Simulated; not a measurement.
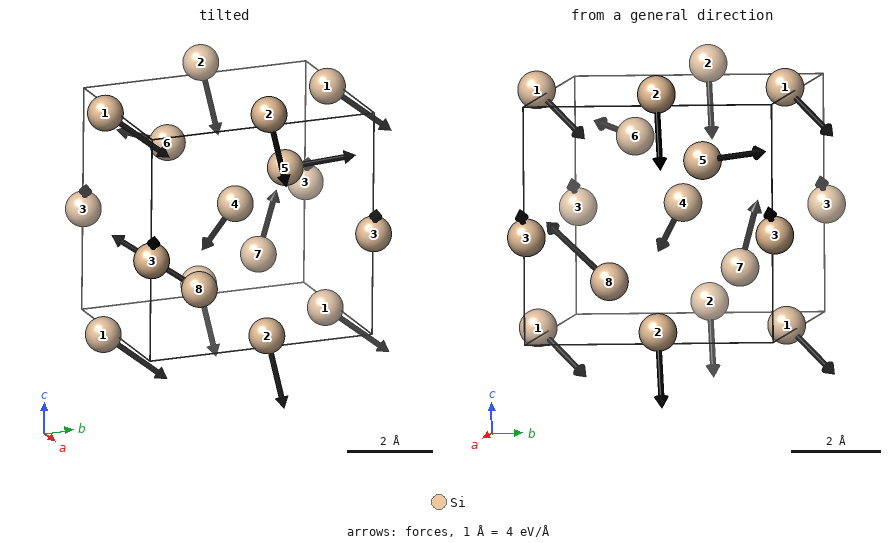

A spheres-only rendering, viewed slightly off an axis and from a general direction. One simulation cell is outlined, and atoms on its boundary appear in each equivalent place. The arrows are the computed forces on the atoms.

System: Si. Method used: DFT PBE, scalar-relativistic, plane waves, PAW. It ran with plane waves up to 420 eV, k-point mesh 6×6×6, Gaussian smearing of 0.05 eV, no spin polarisation.

> Is this an equilibrium geometry?

No. The atoms still feel forces of up to about 8.4 eV/Å, far above a usual threshold of 0.01 to 0.03 eV/Å.

> Find the atom with the largest force.

Si8, about 8.4 eV/Å.

The cell started as a measured structure from the Crystallography Open Database. The cell was then strained or its atoms displaced on purpose. The program was used for an electronic-structure calculation on it.

Run time: the PBE single point behind this (8 atoms in its input) took 18 s of wall time on 2 threads of Arm Neoverse V2, with a peak memory of 0.61 GiB. The host was shared, so the time is rough. The program was a development build.
